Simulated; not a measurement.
# EuSe: magnetic order against temperature

EuSe in the cubic space group Fm3̄m, with a = 6.191 Å. Classical Heisenberg spins (512 of them), simulated by Monte Carlo with exchange couplings computed with PBEsol with a Hubbard term (U − J = 6.0 eV on Eu, a chosen value on which the result depends).

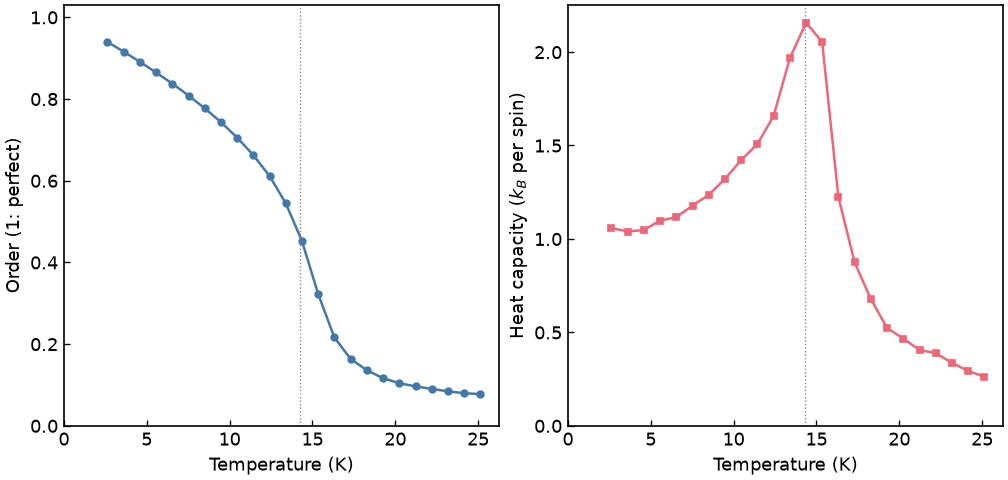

The heat capacity peaks near 14.3 K, where the ferromagnetic order breaks down; the grid of temperatures makes this uncertain by some 1.0 K. Mean-field theory with the same couplings puts the transition at 21.8 K, about 50 % higher, because it leaves out the fluctuations of neighbouring spins. Couplings and temperature belong to the order that was computed; the real material may order differently. Above the peak a little order remains because the simulated piece of crystal is finite, and the scatter of the points is statistical. Towards low temperature the heat capacity tends to one k_B per spin, not to zero: the spins are classical vectors.

Measured cost: 54 s on 4 threads of Arm Neoverse V1, shared host (SCF, exchange couplings and bands, from a saved state, PBEsol+U, spin-polarised, EuSe, 2 atoms, k-mesh 8×8×8, cutoff 420 eV). The earlier runs whose files it reads are not counted.
